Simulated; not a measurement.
# Bands by layer and vacuum level of monolayer TiIN, part 4 of 4

Wanted: the bands by layer, the work function or ionisation potential, and valence spectra of monolayer TiIN.

DFT, r2SCAN, plane-wave PAW, default files, scalar-relativistic (the session's first sound run).

So far, gap on the k-mesh (eV): step 2 (the crystal that the slab is cut from) 0.335.

## 5. With spin–orbit coupling

This step: DFT, r2SCAN, plane-wave PAW, default files, with spin-orbit coupling.

Spin–orbit coupling splits and shifts levels of heavy atoms, so the bands are solved again with spinors.

input.yaml reads:

```yaml
crystal:
  lattice:
    - [3.515, 0.0, 0.0]
    - [0.0, 3.941, 0.0]
    - [0.0, 0.0, 20.64165]
  atoms:
    - { symbol: I, position: [0.5, 0.5, 0.6401694709] }
    - { symbol: Ti, position: [0.0, 0.5, 0.5339241853], spin: 0.6, spin_axis: [0, 0, -1] }
    - { symbol: "N", position: [0.0, 0.0, 0.5149215179] }
    - { symbol: "N", position: [0.5, 0.5, 0.4850784805] }
    - { symbol: Ti, position: [0.5, 0.0, 0.4660758156], spin: 0.6, spin_axis: [0, 0, 1] }
    - { symbol: I, position: [0.0, 0.0, 0.3598305297] }
magnetization:
  noncollinear: true
  spin_orbit: true
kpoints:
  mp_grid: { grid: [8, 8, 1] }
  band_path:
    path:
      - [0.5, 0.0, 0.0]
      - [0.0, 0.0, 0.0]
      - [0.0, 0.5, 0.0]
      - [0.5, 0.5, 0.0]
      - [0.5, 0.0, 0.0]
    npoints: 15
scf:
  occupations: { method: fermi_dirac, width: 0.02 }
  n_extra_bands: 18
hamiltonian:
  xc: r2scan
  pseudopotentials: { kind: paw_fr }
output:
  forces: true
  write_potential: true
  volumetric_format: []
  fatbands: true
```

Started as:

```sh
$ dft run input.yaml --threads 4 --pin off --max-ram 12288MiB --backend cpu --events-out ev --progress --plain --runs-dir out
```

Numbers of over 12 decimals in the logs are rounded to 6 here.

The program printed:

```text
[...]
Crystal: 6 atoms, lattice volume = 285.941 Å³
Basis set: ecut = 500 eV, 7305 PW (Γ), exchange–correlation on 108×120×640 points (64 copies of the dense FFT grid, shifted against one another)
Bands: 86, of which v1, the nominal top of the filled ones, is band 68 counted from 1 (67 counted from 0)
Symmetry: 4 space group operations + 4 with time reversal
[...]
k-points: 25 of 64
Projection manifold: j_resolved (fully-relativistic pseudo-atomic orbitals)
[...]
Starting moments: Σ|m| = 1.2 μB on 2 of 6 sites
[...]
SCF iter   1: F=—  HF=-20824.184431 eV  |F-HF|=—  |Δ(HF+E_count)|=         —  Δρ=8.91e-2  dr2=3.51e1  dr2_τ=6.20e-1  dr2_m=3.34e-1  ethr=3.10e-3  |M|=4.80e-17 ∫|m|=3.37e-1 μB  |m|>n=1.2e-1 m-floor=0.0e0 τ_xc=1.2e-31  β_m=1.00  ⟨swp⟩=8.2  Hψ=10846  notcnv=0  defer=23
[...]
SCF iter  10: F=—  HF=-20816.907565 eV  |F-HF|=—  |Δ(HF+E_count)|=   9.49e-4  Δρ=1.42e-4  dr2=1.97e-4  dr2_τ=4.42e-6  dr2_m=1.14e-5  ethr=8.42e-7  |M|=6.86e-18 ∫|m|=2.68e-2 μB  |m|>n=1.2e-1 m-floor=0.0e0 τ_xc=6.5e-6  β_m=0.30  ⟨swp⟩=2.0  Hψ=2777  notcnv=0  defer=262
[...]
spin-set hold released at iteration 10 (site moments contracting): the magnetisation degrees of freedom join the quasi-Newton model from the next iteration; the mixer history was flushed
SCF iter  11: F=—  HF=-20816.908207 eV  |F-HF|=—  |Δ(HF+E_count)|=   6.41e-4  Δρ=1.78e-4  dr2=2.07e-4  dr2_τ=1.87e-6  dr2_m=2.07e-5  ethr=2.90e-7  |M|=1.08e-17 ∫|m|=2.20e-2 μB  |m|>n=1.2e-1 m-floor=0.0e0 τ_xc=4.5e-6  β_m=0.30  ⟨swp⟩=2.2  Hψ=2788  notcnv=0  defer=262  κ⁻¹=1.0e0(r=1)
[...]
SCF iter  21: F=-20816.908781 eV  HF=-20816.908781 eV  |F-HF|=2.58e-9  |Δ(HF+E_count)|=   1.32e-9  Δρ=3.09e-7  dr2=1.02e-11  dr2_τ=2.12e-12  dr2_m=6.25e-11  ethr=1.00e-12  |M|=1.92e-21 ∫|m|=3.86e-5 μB  |m|>n=9.8e-2 m-floor=0.0e0 τ_xc=1.4e-12  ⟨swp⟩=7.7  Hψ=11035  notcnv=0
[...]
SCF 1 converged in 21 iterations: F = -20816.908781 eV  dr2 = 1.02e-11
[...]
SCF converged after 21 iterations
[...]
Magnetization: |M| = 0.0000 μB,  M = (-0.0000, -0.0000, +0.0000) μB
Absolute magnetization: 0.0000 μB (∫|m|, with the PAW one-centre terms)
  site 0: m = (+0.0000, +0.0000, -0.0000) μB, |m| = 0.0000 μB  (R = 1.16 Å)
  site 1: m = (+0.0000, +0.0000, +0.0000) μB, |m| = 0.0000 μB  (R = 0.83 Å)
  site 2: m = (-0.0000, +0.0000, -0.0000) μB, |m| = 0.0000 μB  (R = 0.83 Å)
  site 3: m = (+0.0000, -0.0000, +0.0000) μB, |m| = 0.0000 μB  (R = 0.83 Å)
  site 4: m = (-0.0000, -0.0000, -0.0000) μB, |m| = 0.0000 μB  (R = 0.83 Å)
  site 5: m = (-0.0000, -0.0000, +0.0000) μB, |m| = 0.0000 μB  (R = 1.16 Å)
Free energy (F): -20816.908781 eV
[...]
Internal energy: -20816.908424 eV  (E = F + TS)
E sigma→0 (E₀):  -20816.908603 eV
Entropy (-TS):   -0.000357 eV (-0.060 meV/atom)
Fermi energy:    0.643836 eV
[...]
--- Forces (eV/Å), atoms counted from 1 ---
  atom   1  I      0.00000000    -0.00000000     0.07894406
  atom   2  Ti     0.00000000     0.00000000    -0.03017370
  atom   3  N      0.00000000    -0.00000000     0.01562307
  atom   4  N     -0.00000000     0.00000000    -0.01562307
  atom   5  Ti    -0.00000000    -0.00000000     0.03017370
  atom   6  I     -0.00000000     0.00000000    -0.07894406
  max |Σ_I F_I| component: 0.00e0 eV/Å
--- Band table (eV; the first three rows and the last of 25) ---
  k-point 0: bands = [... 64 lower, 0.1592, 0.1592, 0.5958, 0.5958, 0.6919, 0.6919, 2.4488, 2.4488, ... 14 higher]
  k-point 1: bands = [... 64 lower, 0.1480, 0.1480, 0.3834, 0.3834, 1.1740, 1.1740, 2.1258, 2.1258, ... 14 higher]
  k-point 2: bands = [... 64 lower, 0.1899, 0.1899, 0.3257, 0.3257, 1.8354, 1.8354, 2.1531, 2.1531, ... 14 higher]
  k-point 24: bands = [... 64 lower, -1.4075, -1.4075, -1.4075, -1.4075, 1.8338, 1.8338, 1.8338, 1.8338, ... 14 higher]
```

Wall time 5.5 min (4 threads of Intel Xeon Platinum 8375C at 2.90GHz (Ice Lake), shared host); peak memory 3.9 GiB; 22 min of CPU time.

Numbers from this step:

| Item | Value |
| --- | --- |
| free energy | -20816.9088 eV |
| energy at zero smearing | -20816.9086 eV |
| Fermi energy | 0.6438 eV |
| gap on the k-mesh | 0.09613 eV |
| gap on the path | 0.0961 eV |
| least direct gap on the path | 0.0961 eV |
| valence top on path | 0 eV |
| ionisation potential, upper face | 5.456 eV |
| upper vacuum level less the lowest empty level (Kohn–Sham affinity) | 5.360 eV |
| ionisation potential, lower face | 5.456 eV |

Electronic bands along the path, in eV, zero at the valence-band maximum; v1 is the highest filled band, c1 the lowest empty one:

```
point     v4     v3     v2     v1    c1    c2    c3    c4
    X  -0.36  -0.36  -0.36  -0.36  1.49  1.49  1.49  1.49
    Γ  -0.44  -0.44   0.00   0.00  0.10  0.10  1.85  1.85
    Y  -0.27  -0.27  -0.27  -0.27  1.43  1.43  1.43  1.43
    S  -2.00  -2.00  -2.00  -2.00  1.24  1.24  1.24  1.24
    X  -0.36  -0.36  -0.36  -0.36  1.49  1.49  1.49  1.49
```

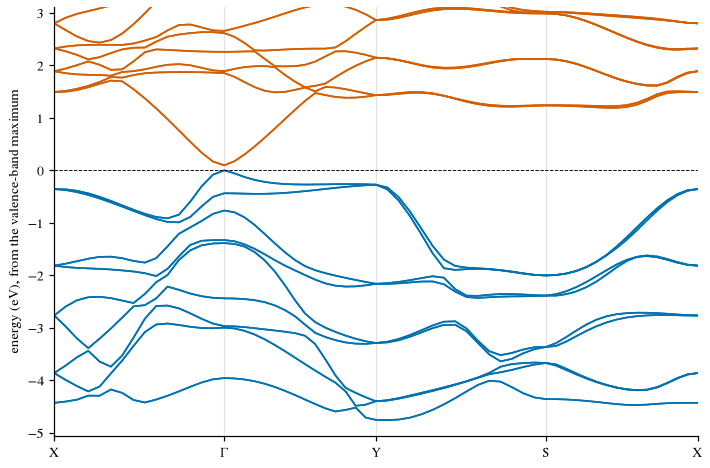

Electronic bands along the path; lines of filled and empty bands in two colours.

The two runs compared:

```
                                                                quantity  this run  base run  difference
                                   ionisation potential, upper face (eV)    5.4559    5.5336     -0.0777
upper vacuum level less the lowest empty level (Kohn–Sham affinity) (eV)    5.3598    5.3947     -0.0349
                                                  gap on the k-mesh (eV)  0.096131   0.13892     -0.0428
```

The two runs differ clearly in the gap on the k-mesh: 0.0961 eV against 0.139 eV.

No moment survives the cycle: this start ends non-magnetic.

## 6. With PBEsol

This step: DFT, PBEsol, plane-wave PAW, default files, scalar-relativistic.

The run is repeated with PBEsol on the same cell, to see how much the levels hang on the functional.

input.yaml reads:

```yaml
crystal:
  lattice:
    - [3.515, 0.0, 0.0]
    - [0.0, 3.941, 0.0]
    - [0.0, 0.0, 20.64165]
  atoms:
    - { symbol: I, position: [0.5, 0.5, 0.6401694709] }
    - { symbol: Ti, position: [0.0, 0.5, 0.5339241853], spin: -0.6 }
    - { symbol: "N", position: [0.0, 0.0, 0.5149215179] }
    - { symbol: "N", position: [0.5, 0.5, 0.4850784805] }
    - { symbol: Ti, position: [0.5, 0.0, 0.4660758156], spin: 0.6 }
    - { symbol: I, position: [0.0, 0.0, 0.3598305297] }
magnetization:
  spin_polarized: true
kpoints:
  mp_grid: { grid: [8, 8, 1] }
scf:
  occupations: { method: fermi_dirac, width: 0.02 }
  n_extra_bands: 9
hamiltonian:
  xc: pbesol
  pseudopotentials: { kind: paw }
output:
  forces: true
  write_potential: true
  volumetric_format: []
  eigenstates:
    kpoints:
      - [0.5, 0.0, 0.0]
      - [0.45833333, 0.0, 0.0]
      - [0.41666667, 0.0, 0.0]
      - [0.375, 0.0, 0.0]
      - [0.33333333, 0.0, 0.0]
      - [0.29166667, 0.0, 0.0]
      # [... 40 more points ...]
      - [0.5, 0.08333333, 0.0]
      - [0.5, 0.04166667, 0.0]
    e_range: [-8.0, 6.0]
    unfold:
      supercell_matrix: [[1, 0, 0], [0, 1, 0], [0, 0, 1]]
      layers:
        axis: 3
        edges: [0.166047, 0.429298, 0.569367, 0.569467, 0.833952]
```

The program printed:

```text
[...]
Crystal: 6 atoms, lattice volume = 285.941 Å³
Basis set: ecut = 420 eV, 5587 PW (Γ), exchange–correlation on 48×54×288 points (8 copies of the dense FFT grid, shifted against one another)
Bands: 43, of which v1, the nominal top of the filled ones, is band 34 counted from 1 (33 counted from 0)
Symmetry: 4 space group operations
[...]
k-points: 25 of 64
[...]
Starting moments: Σ|m| = 1.2 μB on 2 of 6 sites
[...]
SCF iter   1: F=—  HF=-20585.526367 eV  |F-HF|=—  |Δ(HF+E_count)|=         —  Δρ=4.40e-2 (↑4.40e-2 ↓4.40e-2)  dr2=3.80e1  dr2_m=3.04e-1  M=0.000 μB ∫|m|=0.108 μB  β_m=0.30  ethr=3.10e-3  ⟨swp⟩=9.0  Hψ=9637  notcnv=0
[...]
SCF iter  12: F=-20576.765416 eV  HF=-20576.765416 eV  |F-HF|=2.87e-8  |Δ(HF+E_count)|=   2.62e-9  Δρ=1.14e-6 (↑1.13e-6 ↓1.14e-6)  dr2=4.91e-8  dr2_m=2.54e-11  M=0.000 μB ∫|m|=0.000 μB  ethr=1.47e-10  ⟨swp⟩=18.1  Hψ=16168  notcnv=0
SCF 1 converged in 12 iterations: F = -20576.765416 eV  dr2 = 4.91e-8
[...]
SCF converged after 12 iterations
Magnetization: 0.0000 μB (34.0000 up, 34.0000 down)
Absolute magnetization: 0.0000 μB (∫|ρ↑−ρ↓|, with the PAW one-centre terms)
[...]
Per-site moments (μB) at R_I (Å): [(-2.483615373189849e-7, 1.159294), (1.5873419448766646e-6, 0.828779), (-4.6645637764111267e-7, 0.828779), (-1.7683215164877662e-6, 0.828779), (1.4281333652582603e-7, 0.828779), (-2.291930242021121e-7, 1.159294)]
Free energy (F): -20576.765416 eV
[...]
Internal energy: -20576.765078 eV  (E = F + TS)
E sigma→0 (E₀):  -20576.765247 eV
Entropy (-TS):   -0.000338 eV (-0.056 meV/atom)
Fermi energy:    0.648332 eV
[...]
--- Forces (eV/Å), atoms counted from 1 ---
  atom   1  I     -0.00000000     0.00000000    -0.12501035
  atom   2  Ti    -0.00000000    -0.00000000    -0.30556674
  atom   3  N     -0.00000000     0.00000000    -0.01405127
  atom   4  N      0.00000000     0.00000000     0.01384624
  atom   5  Ti     0.00000000    -0.00000000     0.30575160
  atom   6  I      0.00000000     0.00000000     0.12493962
  max |Σ_I F_I| component: 9.09e-5 eV/Å
--- Band table (eV; the first three rows and the last of 50) ---
  k-point 0 ↑: bands = [... 30 lower, -0.4523, 0.0820, 0.2175, 0.5983, 0.6983, 2.4064, 2.4193, 2.7647, ... 5 higher]
  k-point 1 ↑: bands = [... 30 lower, -0.7701, -0.3105, 0.2449, 0.4352, 1.1571, 2.0656, 2.5281, 2.6996, ... 5 higher]
  k-point 2 ↑: bands = [... 30 lower, -1.1084, -0.9985, 0.3153, 0.4155, 1.8067, 2.0862, 2.1802, 2.5412, ... 5 higher]
  k-point 24 ↓: bands = [... 30 lower, -1.4569, -1.4567, -1.3346, -1.3345, 1.7842, 1.7842, 2.6911, 2.6911, ... 5 higher]
```

Elapsed: 59 s, on 4 threads; peak memory 1.3 GiB; 3.9 min of CPU time.

Numbers from this step:

- free energy: -20576.7654 eV
- energy at zero smearing: -20576.7652 eV
- Fermi energy: 0.6483 eV
- gap on the k-mesh: 0.09992 eV
- ionisation potential, upper face: 5.398 eV
- upper vacuum level less the lowest empty level (Kohn–Sham affinity): 5.298 eV
- ionisation potential, lower face: 5.398 eV

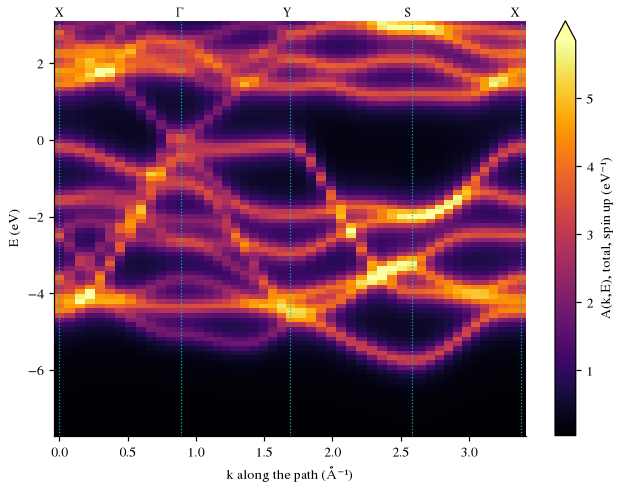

A(k,E), total, spin up over k along the path and E. Zero: valence-band maximum.

Peaks of A(k,E) at the labelled points: for each region the eleven nearest the zero at most, each over 6 % of that point's highest, and the highest may be left out; weight and spread sum the levels within three half widths or 0.3 eV, so near peaks share levels. Peaks of the spectral function, the first 40 of 99 rows:

```
point  weight on  E (eV)  A (1/eV)  weight near the peak  rms spread of levels (eV)
    X      total   -4.43     8.648                     8                      0.166
    X      total   -4.15      9.08                    12                      0.352
    X      total   -3.63     7.827                     8                      0.262
    X      total   -2.49      7.09                     4                          0
    X      total   -1.57     6.999                     4                          0
    X      total   -0.19     6.826                     4                          0
    X      total    1.47     8.644                     8                      0.179
    X      total    1.79     9.277                    12                      0.335
    X      total    2.25     8.636                    12                      0.403
    X      total    2.77      7.65                     8                      0.262
    X        top   -4.47     2.848                 2.189                      0.146
    X        top   -2.49     1.863                 1.116                          0
    X        top   -1.57     0.687                 0.327                          0
    X        top   -0.19     2.986                 1.844                          0
    X        top    1.47     0.781                 0.667                      0.178
    X        top    1.77     0.748                 0.837                      0.307
    X        top    2.27     0.523                 1.052                      0.436
    X        top    2.79     0.996                 0.743                       0.22
    X     middle   -4.13     5.774                 7.544                      0.311
    X     middle   -3.63     7.028                  6.77                      0.258
    X     middle   -2.49     3.379                 1.778                          0
    X     middle   -1.57     5.637                 3.354                          0
    X     middle   -0.19      0.86                 0.316                          0
    X     middle    1.47     7.107                 6.693                      0.179
    X     middle    1.79     7.813                 10.36                      0.337
    X     middle    2.25     7.603                 9.924                       0.39
    X     middle    2.77     5.672                 6.525                       0.26
    Γ      total   -4.35     6.782                     4                      0.038
    Γ      total   -3.63     4.106                     2                          0
    Γ      total   -2.65     7.185                     6                      0.263
    Γ      total   -2.11     4.497                     6                      0.263
    Γ      total   -1.11     6.523                     6                      0.298
    Γ      total   -0.43      7.39                     8                      0.256
    Γ      total    0.03     7.383                     8                      0.256
    Γ      total    1.83     7.917                     6                      0.166
    Γ      total    2.17      6.56                    10                      0.318
    Γ      total    2.51     7.571                     6                      0.172
    Γ        top   -5.07      0.47                 0.271                          0
    Γ        top   -3.61      0.57                 0.288                          0
    Γ        top   -2.63     1.474                 1.498                      0.275
```

From the valence-band maximum. Table of planar mean, electrostatic potential by z:

```
z (Å)  planar mean, electrostatic potential (eV)
    0                                       5.40
    2                                       5.40
    4                                       5.40
    6                                       4.61
    8                                      -1.35
   10                                      -11.7
   12                                       1.02
   14                                      0.471
   16                                       5.39
   18                                       5.40
   20                                       5.40
```

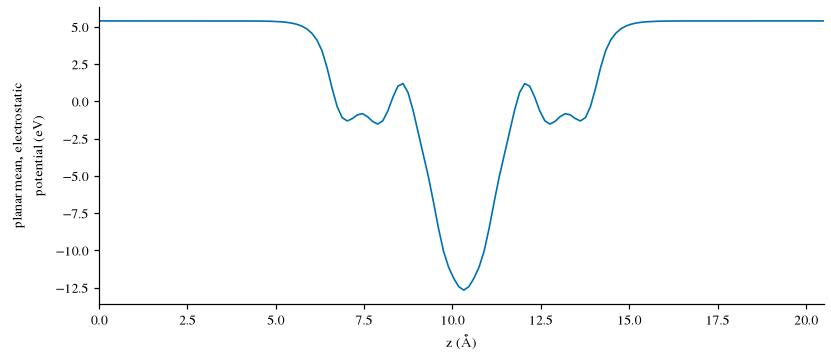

Planar mean, electrostatic potential, plotted against z.

The two runs compared:

```
                                                                quantity  this run  base run  difference
                                   ionisation potential, upper face (eV)    5.3978    5.5336      -0.136
upper vacuum level less the lowest empty level (Kohn–Sham affinity) (eV)    5.2979    5.3947     -0.0968
                                                  gap on the k-mesh (eV)  0.099918   0.13892     -0.0390
```

The two runs differ clearly in the gap on the k-mesh: 0.0999 eV against 0.139 eV.

No moment survives the cycle: this start ends non-magnetic.

## 7. Another try

In this try the input is made faulty on purpose, to show what that does.

This step: DFT, r2SCAN, plane-wave PAW, default files, scalar-relativistic; changed: scf.NELM = 400, scf.max_iter = 80.

input.yaml, the sections that differ from step 6:

```yaml
scf:
  occupations: { method: fermi_dirac, width: 0.02 }
  n_extra_bands: 9
  NELM: 400
  max_iter: 80
hamiltonian:
  xc: r2scan
  pseudopotentials: { kind: paw }
output:
  forces: true
  write_potential: true
  volumetric_format: []
  dos:
    projected: true
    de: 0.05
    e_range: [-30, 12]
    method: { smearing: { sigma: 0.12, scheme: gaussian } }
# crystal, magnetization, kpoints: as in step 6
```

The program printed:

```text
Error: YAML parse error: error: line 20 column 3: unknown field `NELM`, expected one of max_iter, algorithm, n_extra_bands, self_checks, convergence, lower_state_search, omitted_lower_state_checks, lower_solution_reach, mixing, occupations, eigensolver, initial_density, exx
  --> <input>:20:3
   |
18 |   occupations: { method: fermi_dirac, width: 0.02 }
19 |   n_extra_bands: 9
20 |   NELM: 400
   |   ^ unknown field `NELM`, expected one of max_iter, algorithm, n_extra_bands, self_checks, convergence, lower_state_search, omitted_lower_state_checks, lower_solution_reach, mixing, occupations, eigensolver, initial_density, exx
21 |   max_iter: 80
22 | hamiltonian:
   |
```

Run time: 0.02 s. Hardware: 4 threads; peak memory 0.052 GiB.

The run ended with an error.

The program's message: “Error: YAML parse error: error: line 20 column 3: unknown field `NELM`, expected one of max_iter, algorithm, n_extra_bands, self_checks, convergence, lower_state_search, omitted_lower_state_checks, lo …”

The change that led to it: scf.NELM = 400 and scf.max_iter = 80.

## 8. Results

- ionisation potential: 5.53 eV
- electron affinity (Kohn–Sham): 5.39 eV
- Ti 3d centre of the filled part above −10 eV, from the plotted curve, layer 3: -3.57 eV

What this shows: The valence top of monolayer TiIN lies 5.53 eV below the vacuum and the lowest empty level 5.39 eV without spin–orbit coupling (5.46 and 5.36 eV with it). At 21.2 eV the valence spectrum has its highest listed peaks within 10.8 eV at 1.9 eV (I 5p) and 4.3 eV (N 2p). At 1486.7 eV the valence spectrum has its highest listed peaks within 13 eV at 1.3 eV (I 5p), 2.1 eV (I 5p), 4.1 eV (I 5p) and 12.6 eV (I 5s). The shell named is the one with most of the intensity, cross sections included, not always the one with most states there. With spin-orbit coupling on, the ionisation potential moves from 5.53 to 5.46 eV. With PBEsol, the ionisation potential moves from 5.53 to 5.40 eV. The in-plane lattice is the parent's, not this functional's own, and band edges are sensitive to such strain. The affinity uses the Kohn–Sham gap, which is too small, so the true affinity is lower and the true ionisation potential usually higher.

[Logs are printed without paths, hosts, clocks, repeated set-up lines and the standing remarks that a program may print on its own settings, such as how far it seeks lower states.]

[Hosts, paths, dates, database ids (printed as entryN), source tags and the programs' standing remarks are cut or masked in the printed files.]

[Maps of the electrostatic potential energy from the program leave out the sawtooth potential of an applied field or a dipole correction, so their vacuum need not be flat; work functions include it.]
